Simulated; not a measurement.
# GdHO₂: which moments are parallel?

GdHO₂ in the monoclinic space group P2₁/m. Collinear spins, PBEsol+U. Red arrows stand for moments up, blue ones for moments down; the arrows' direction in space is only a way to draw them. Other atoms are drawn small. Thin lines mark a cell that repeats in the calculation.

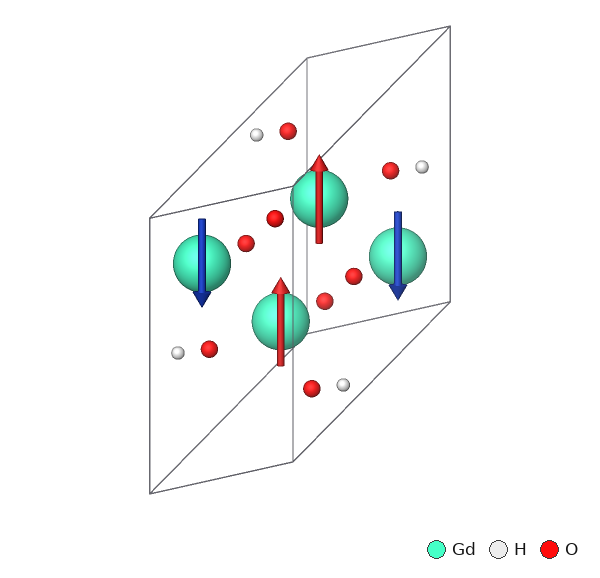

The Gd atoms carry 6.86 μB each, as the program attributes them to the atoms. Counted once each, as many moments point up as down, so the order is antiferromagnetic. Seen from any one Gd atom, of the 2 Gd at 3.59 Å, 1 is parallel and 1 antiparallel; of the 2 Gd at 3.61 Å, 1 is parallel and 1 antiparallel; both Gd at 3.71 Å are antiparallel. Whether this order is the lowest in energy takes runs of other orders to tell.

The run (SCF, PBEsol+U, spin-polarised, GdHO2, 16 atoms, k-mesh 7×5×5, cutoff 420 eV) took 33 s on 4 threads of Arm Neoverse V2, shared host.
